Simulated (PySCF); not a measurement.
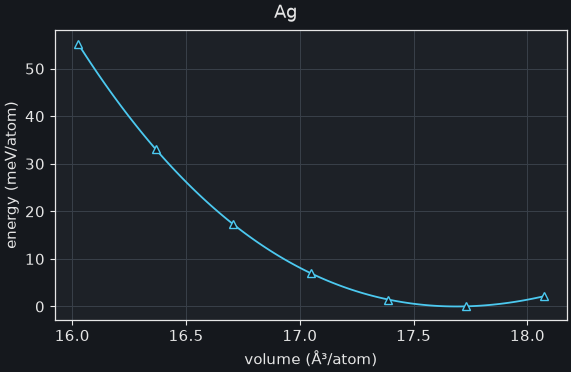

Plotted: energy against volume for Ag, space group Fm-3m (No. 225).

Structure:
```xyz
1
Lattice="0.0000 2.0427 2.0427 2.0427 0.0000 2.0427 2.0427 2.0427 0.0000" Properties=species:S:1:pos:R:3 pbc="T T T"
Ag    0.0000    0.0000    0.0000
```

Calculation (PySCF 2.14.0): periodic DFT in Gaussian orbitals, no spin polarisation; energies at scaled volumes of the given cell, shape and fractions fixed, counted from the fit's minimum, third-order Birch-Murnaghan fit. Level: PBE with D3(OP).

k mesh 6×6×6; occupations Fermi–Dirac; smearing width 0.05 eV; potentials DZVP MOLOPT SR/GTH PBE; density cutoff 77 Ha; program settings basis Ag DZVP-MOLOPT-SR-GTH-q11.

This calculation gives: equilibrium volume 17.69 Å³/atom and bulk modulus 87.6 GPa.

Now the level changes from PBE with D3(OP) to PBE with D4. Predict the effect.

The equilibrium volume falls from 17.69 to 17.31 Å³/atom (−2.1 %) and the bulk modulus rises from 87.6 to 103.9 GPa (+19 %).

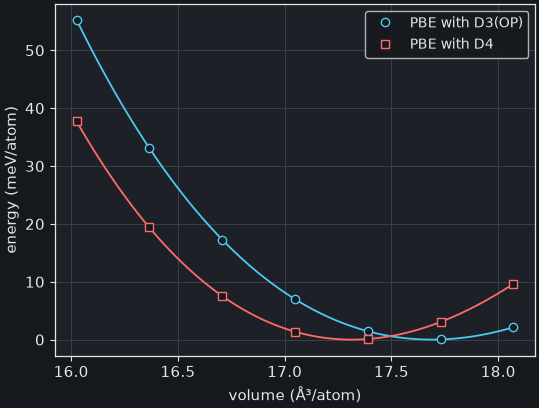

The two results together.

For both, limits of the calculation: coarse k mesh.

V0 and the bulk modulus come from third-order Birch–Murnaghan fits.

Time and hardware: the PySCF run behind this took 2.3 min of wall time on 4 threads of Intel Xeon Platinum 8488C (Sapphire Rapids). The host was shared, so the time is rough.
